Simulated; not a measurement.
# Relaxation around Pb on the Al site in AlGaN₂

Pb on the Al site in AlGaN₂, a crystal with space group P3m1: charge state −1, in a supercell of 72 atoms. The atoms were relaxed with PBEsol.

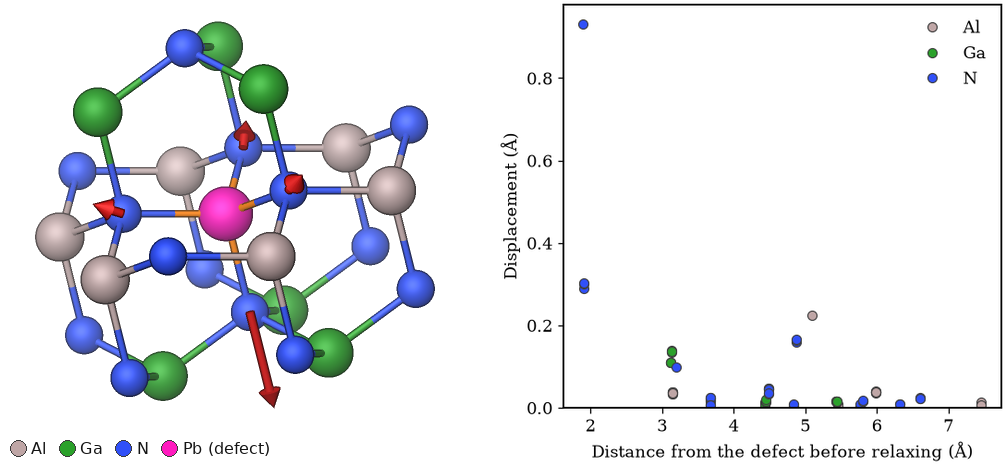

Left: the surroundings of the defect before relaxing, with arrows 2 times as long as the displacements. Right: how far each other atom moves.

The nearest neighbours of the Pb atom are four N. Their distance from it grows from 1.90 to 2.36 Å on average. They don't all do so alike: afterwards they lie between 2.27 and 2.62 Å away. Pb itself leaves the site's centre by 0.21 Å. The largest displacement of another atom is 0.93 Å; beyond 4.7 Å, half the shortest distance between a defect and its periodic image, no atom moves by more than 0.23 Å.

Run time: 2.1 min on 4 threads of Arm Neoverse V2, shared host (relaxation of atoms, PBEsol, Al17Ga18PbN36, 72 atoms, charge -1, k-mesh 1×1×1, cutoff 420 eV).
